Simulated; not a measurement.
# GeBr2Cl2: one molecule under many settings

Aim: run GeBr2Cl2 under a spread of inputs, and see what each costs and gives.

The runs use an electronic-structure code, Gaussian basis; the settings change from run to run.

### Step 1. The geometry

The structure was relaxed beforehand with PBE0-D4 in a triple-zeta def2 set.

SMILES `[Cl][Ge]([Cl])([Br])[Br]`, 5 atoms, charge 0, spin multiplicity 1.

Atoms are counted from 1 here; the program's logs count them from 0.

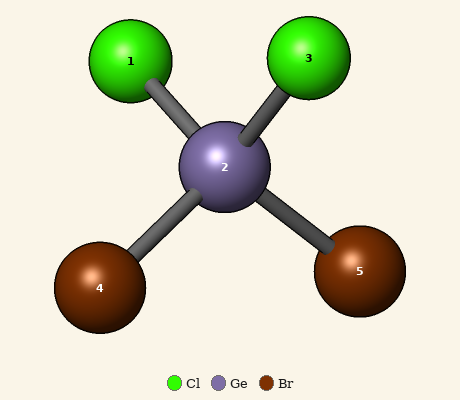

The structure; chlorine green, germanium purple, bromine brown; atoms are numbered from 1 in the order of the file.

As a file:

```mol
Br2Cl2Ge
  3D, bonds by distance, orders not assigned

  5  4  0  0  0  0  0  0  0  0999 V2000
   -0.6261   -0.2399    2.0280 Cl  0  0
    0.0102   -0.0145    0.0165 Ge  0  0
    1.6914   -1.2678   -0.3069 Cl  0  0
   -1.6724   -0.6280   -1.3835 Br  0  0
    0.5968    2.1502   -0.3542 Br  0  0
  1  2  8  0
  2  3  8  0
  2  4  8  0
  2  5  8  0
M  END
```

### Step 2. revPBE0/cc-pVQZ

This run has D4 dispersion, the search for lower states set to off.

File in.yaml:

```yaml
crystal:
  periodic: [false, false, false]
  atoms:
    - {symbol: Cl, position_ang: [-0.626052, -0.239910, 2.028016]}
    - {symbol: Ge, position_ang: [0.010218, -0.014540, 0.016536]}
    - {symbol: Cl, position_ang: [1.691432, -1.267771, -0.306860]}
    - {symbol: Br, position_ang: [-1.672426, -0.627965, -1.383518]}
    - {symbol: Br, position_ang: [0.596828, 2.150187, -0.354164]}
basis:
  gaussian: {orbitals: cc-pVQZ}
hamiltonian: {xc: {name: revPBE0}, dispersion: d4}
scf: {lower_state_search: off}
```

Launch:

```
dft run in.yaml --threads 4 --pin off --events-out ev --progress --plain --max-ram 11315MiB
```

What it wrote:

```text
Functional definition: revPBE0
  name "revPBE0"
  cite "Zhang & Yang, Phys. Rev. Lett. 80, 890 (1998) doi:10.1103/PhysRevLett.80.890"
  cite "Adamo & Barone, J. Chem. Phys. 110, 6158 (1999) doi:10.1063/1.478522"
  cite "Perdew, Burke & Ernzerhof, Phys. Rev. Lett. 77, 3865 (1996) doi:10.1103/PhysRevLett.77.3865"
  parameter a = 0.25
  parameter kappa = 1.245
  parameter beta = 0.06672455060314922
  exchange = (1 - a)*pbe_x(kappa = kappa, mu = beta*pi^2/3) + a*exact_x
  correlation = pbe_c(beta = beta)
these checks for a lower state are left out or cut short: stability, starts, cluster_reference, orbital_swaps, neighbouring_geometries, increment
2095 factors; their error is unknown
mean field evaluation 1: about -221646.9880 eV, gradient 2.3e1 eV
mean field evaluation 2: about -221646.6679 eV, gradient 2.8e1 eV
mean field evaluation 4: about -221647.8589 eV, gradient 1.2e0 eV
mean field evaluation 8: about -221647.8675 eV, gradient 1.5e-2 eV
mean field evaluation 16: about -221648.7883 eV, gradient 4.8e-5 eV
mean field -221648.78825631 eV, -8145.4427294745 hartree, gradient 2.4e-6 eV, S^2 0.000000; 0 other end points of the search recorded, 0 dependent functions left out
reference -221648.78829489 eV, -8145.4427308925 hartree; 68, 68 occupied and 254, 254 virtual orbitals, 2095 factors
Total energy: -221649.41895097 eV, -8145.4659070760 hartree
Checks for a lower state left out: stability, starts, cluster_reference, orbital_swaps, neighbouring_geometries, increment
```

Wall time 8.5 s (4 threads of Arm Neoverse V2, shared host); peak memory 1.4 GiB.

### Step 3. r2SCAN0/STO-3G

Options: atoms shaken by 0.08 Å, D4 dispersion.

File in.yaml:

```yaml
crystal:
  periodic: [false, false, false]
  atoms:
    - {symbol: Cl, position_ang: [-0.600466, -0.138551, 2.105860]}
    - {symbol: Ge, position_ang: [0.029169, -0.111651, 0.080744]}
    - {symbol: Cl, position_ang: [1.609682, -1.186128, -0.243686]}
    - {symbol: Br, position_ang: [-1.597243, -0.525677, -1.386331]}
    - {symbol: Br, position_ang: [0.522203, 2.096923, -0.353482]}
basis:
  gaussian: {orbitals: STO-3G}
hamiltonian: {xc: {name: r2SCAN0}, dispersion: d4}
```

Same command.

What it wrote:

```text
Functional definition: r2SCAN0
  name "r2SCAN0"
  cite "Bursch, Neugebauer, Ehlert & Grimme, J. Chem. Phys. 156, 134105 (2022) doi:10.1063/5.0086040"
  cite "Furness, Kaplan, Ning, Perdew & Sun, J. Phys. Chem. Lett. 11, 8208 (2020) doi:10.1021/acs.jpclett.0c02405"
  cite "Furness, Kaplan, Ning, Perdew & Sun, J. Phys. Chem. Lett. 11, 9248 (2020) doi:10.1021/acs.jpclett.0c03077"
  parent r2scan
  parameter a = 0.25
  parameter k0 = 0.174
  parameter k1 = 0.065
  parameter a1 = 4.9479
  exchange = (1 - a)*r2scan_x(k0 = k0, k1 = k1, a1 = a1) + a*exact_x
  correlation = r2scan_c
741 factors; integrals over basis functions are off by at most 1.4e-5 eV
mean field evaluation 1: about -219212.6772 eV, gradient 3.1e1 eV
mean field evaluation 2: about -219214.1607 eV, gradient 2.6e1 eV
mean field evaluation 4: about -219217.0083 eV, gradient 2.7e-1 eV
mean field evaluation 8: about -219217.0195 eV, gradient 2.8e-3 eV
mean field -219217.01951465 eV, -8056.0768765308 hartree, gradient 3.2e-5 eV, S^2 0.000000; 0 other end points of the search recorded, 0 dependent functions left out
reference -219217.01951786 eV, -8056.0768766487 hartree; 68, 68 occupied and 4, 4 virtual orbitals, 741 factors
Total energy: -219217.09809869 eV, -8056.0797644409 hartree
```

Run time: 2 s. Hardware: 4 threads of Arm Neoverse V2, shared host.

### Step 4. BLYP/def2-SVP

This run has multiplicity 3, D3(BJ) dispersion, the search for lower states set to light.

File in.yaml:

```yaml
crystal:
  periodic: [false, false, false]
  atoms:
    - {symbol: Cl, position_ang: [-0.626052, -0.239910, 2.028016]}
    - {symbol: Ge, position_ang: [0.010218, -0.014540, 0.016536]}
    - {symbol: Cl, position_ang: [1.691432, -1.267771, -0.306860]}
    - {symbol: Br, position_ang: [-1.672426, -0.627965, -1.383518]}
    - {symbol: Br, position_ang: [0.596828, 2.150187, -0.354164]}
basis:
  gaussian: {orbitals: def2-SVP}
magnetization: {spin_polarized: true, initial_magnetization: 2}
hamiltonian: {xc: {name: BLYP}, dispersion: d3bj}
scf: {lower_state_search: light}
output: {forces: true}
```

Same command.

What it wrote:

```text
Functional definition: BLYP
  name "BLYP"
  cite "Becke, Phys. Rev. A 38, 3098 (1988) doi:10.1103/PhysRevA.38.3098"
  cite "Lee, Yang & Parr, Phys. Rev. B 37, 785 (1988) doi:10.1103/PhysRevB.37.785"
  parameter beta = 0.0042
  parameter a = 0.04918
  parameter b = 0.132
  parameter c = 0.2533
  parameter d = 0.349
  exchange = b88_x(beta = beta)
  correlation = lyp_c(a = a, b = b, c = c, d = d)
1431 factors; their error is unknown
mean field evaluation 1: about -221625.8586 eV, gradient 1.9e1 eV
mean field evaluation 2: about -221616.6431 eV, gradient 4.1e1 eV
mean field evaluation 4: about -221625.9931 eV, gradient 1.1e1 eV
mean field evaluation 8: about -221626.5725 eV, gradient 7.4e0 eV
mean field evaluation 16: about -221627.0174 eV, gradient 4.4e0 eV
mean field evaluation 32: about -221627.0507 eV, gradient 2.2e-4 eV
mean field evaluation 64: about -221626.7680 eV, gradient 2.7e0 eV
mean field evaluation 96: about -221627.0674 eV, gradient 3.9e-3 eV
mean field evaluation 128: about -221627.0674 eV, gradient 4.5e-2 eV
mean field evaluation 160: about -221627.0674 eV, gradient 1.3e-3 eV
mean field -221627.06737196 eV, -8144.6445016978 hartree, gradient 2.6e-6 eV, S^2 2.000933; 20 other end points of the search recorded, 0 dependent functions left out
the calculation of the forces begins
reference -221627.06772581 eV, -8144.6445147014 hartree; 69, 67 occupied and 63, 65 virtual orbitals, 1431 factors
Total energy: -221627.65664127 eV, -8144.6661569453 hartree
Atom 0 at    -0.626052    -0.239910     2.028016 Å, force    -0.890827    -0.345147     3.134207 eV/Å
Atom 1 at     0.010218    -0.014540     0.016536 Å, force     0.256504    -0.363709     0.414678 eV/Å
Atom 2 at     1.691432    -1.267771    -0.306860 Å, force     2.551913    -2.005194    -0.450892 eV/Å
Atom 3 at    -1.672426    -0.627965    -1.383518 Å, force    -2.880402    -1.063446    -2.480200 eV/Å
Atom 4 at     0.596828     2.150187    -0.354164 Å, force     0.962812     3.777495    -0.617792 eV/Å
Dipole moment:    -0.084149     0.119109    -0.135943 e Å
```

It took 40 s on 4 threads of Arm Neoverse V2, shared host; peak memory 0.4 GiB.

Largest force 3.947 eV/Å, dipole 0.96 D, ⟨S²⟩ 2.001.

### Step 5. PBE0-DH/cc-pVTZ-DK

This run has charge -1, multiplicity 2.

Changes to in.yaml since step 4:

```diff
@@ -9,6 +9,5 @@
 basis:
-  gaussian: {orbitals: def2-SVP}
-magnetization: {spin_polarized: true, initial_magnetization: 2}
-hamiltonian: {xc: {name: BLYP}, dispersion: d3bj}
-scf: {lower_state_search: light}
-output: {forces: true}
+  gaussian: {orbitals: cc-pVTZ-DK}
+total_charge: -1
+magnetization: {spin_polarized: true, initial_magnetization: 1}
+hamiltonian: {xc: {name: PBE0-DH}}
```

Same command.

What it wrote:

```text
Functional definition: PBE0-DH
  name "PBE0-DH"
  cite "Brémond & Adamo, J. Chem. Phys. 135, 024106 (2011) doi:10.1063/1.3604569"
  cite "Perdew, Burke & Ernzerhof, Phys. Rev. Lett. 77, 3865 (1996) doi:10.1103/PhysRevLett.77.3865"
  parameter a = 1/2
  parameter c = 1/8
  exchange = (1 - a)*pbe_x + a*exact_x
  correlation = (1 - c)*pbe_c + c*(mp2_os + mp2_ss)
1263 factors; integrals over basis functions are off by at most 4.6e-4 eV
mean field evaluation 1: about -224034.2254 eV, gradient 1.4e1 eV
mean field evaluation 2: about -224034.3447 eV, gradient 1.5e1 eV
mean field evaluation 4: about -224035.3487 eV, gradient 9.4e-1 eV
mean field evaluation 8: about -224035.3575 eV, gradient 3.8e-2 eV
mean field evaluation 16: about -224035.3575 eV, gradient 3.9e-4 eV
mean field -224035.35752883 eV, -8233.1475325649 hartree, gradient 9.9e-7 eV, S^2 0.755000; 0 other end points of the search recorded, 0 dependent functions left out
37 core orbitals not correlated: weight in the atoms' cores, before any rotation towards them, 1.000 or more for the frozen orbitals, at most 0.000 for the correlated occupied ones
reference -224035.35754735 eV, -8233.1475332456 hartree; 32, 31 occupied and 128, 129 virtual orbitals, 1263 factors
second order -34.73213559 eV of doubles, -0.00000000 eV of singles
Total energy: -224039.69906430 eV, -8233.3070810507 hartree
Relativity: scalar
```

Run time: 16 s. Hardware: 4 threads of Arm Neoverse V2, shared host; peak memory 0.96 GiB.

⟨S²⟩ 0.755.

### Step 6. B2PLYP/def2-mTZVP

Options: charge -1, multiplicity 2, atoms shaken by 0.15 Å, the search for lower states set to off.

File in.yaml:

```yaml
crystal:
  periodic: [false, false, false]
  atoms:
    - {symbol: Cl, position_ang: [-0.342083, -0.031555, 2.120066]}
    - {symbol: Ge, position_ang: [0.159692, 0.037765, 0.001595]}
    - {symbol: Cl, position_ang: [1.678452, -1.346512, -0.460142]}
    - {symbol: Br, position_ang: [-1.583103, -0.687519, -1.346135]}
    - {symbol: Br, position_ang: [0.701205, 2.255366, -0.424868]}
basis:
  gaussian: {orbitals: def2-mTZVP}
total_charge: -1
magnetization: {spin_polarized: true, initial_magnetization: 1}
hamiltonian: {xc: {name: B2PLYP}}
scf: {lower_state_search: off}
output: {forces: true}
```

The command is unchanged.

What it wrote:

```text
Functional definition: B2PLYP
  name "B2PLYP"
  cite "Grimme, J. Chem. Phys. 124, 034108 (2006) doi:10.1063/1.2148954"
  cite "Becke, Phys. Rev. A 38, 3098 (1988) doi:10.1103/PhysRevA.38.3098"
  cite "Lee, Yang & Parr, Phys. Rev. B 37, 785 (1988) doi:10.1103/PhysRevB.37.785"
  parameter a = 0.53
  parameter c = 0.27
  exchange = (1 - a)*b88_x + a*exact_x
  correlation = (1 - c)*lyp_c + c*(mp2_os + mp2_ss)
these checks for a lower state are left out or cut short: starts, cluster_reference, orbital_swaps, neighbouring_geometries, increment
1346 factors; integrals over basis functions are off by at most 6.3e-4 eV
mean field evaluation 1: about -221612.5789 eV, gradient 1.8e1 eV
mean field evaluation 2: about -221612.6040 eV, gradient 1.8e1 eV
mean field evaluation 4: about -221614.0654 eV, gradient 1.4e0 eV
mean field evaluation 8: about -221614.0732 eV, gradient 4.5e-2 eV
mean field evaluation 16: about -221614.0733 eV, gradient 5.2e-4 eV
mean field -221614.07330528 eV, -8144.1669785548 hartree, gradient 6.3e-6 eV, S^2 0.754887; 0 other end points of the search recorded, 0 dependent functions left out
37 core orbitals not correlated: weight in the atoms' cores, before any rotation towards them, 1.000 or more for the frozen orbitals, at most 0.000 for the correlated occupied ones
reference -221614.07347257 eV, -8144.1669847029 hartree; 32, 31 occupied and 83, 84 virtual orbitals, 1346 factors
second order -31.15656939 eV of doubles, -0.00000000 eV of singles
the calculation of the forces begins
Total energy: -221622.48574631 eV, -8144.4761300607 hartree
Atom 0 at    -0.342083    -0.031555     2.120066 Å, force    -0.447286    -0.304582     2.228066 eV/Å
Atom 1 at     0.159692     0.037765     0.001595 Å, force    -0.871634     0.660610     0.239731 eV/Å
Atom 2 at     1.678452    -1.346512    -0.460142 Å, force     2.533860    -2.094516    -0.505881 eV/Å
Atom 3 at    -1.583103    -0.687519    -1.346135 Å, force    -2.023099    -0.818522    -1.406599 eV/Å
Atom 4 at     0.701205     2.255366    -0.424868 Å, force     0.808158     2.557009    -0.555316 eV/Å
Dipole moment:     0.002457     0.036104    -0.150059 e Å
Checks for a lower state left out: starts, cluster_reference, orbital_swaps, neighbouring_geometries, increment
```

Wall time 25 s (4 threads of Arm Neoverse V2, shared host); peak memory 1 GiB.

Largest force 3.326 eV/Å, ⟨S²⟩ 0.755.

(Part 1 of 2 ends here.)
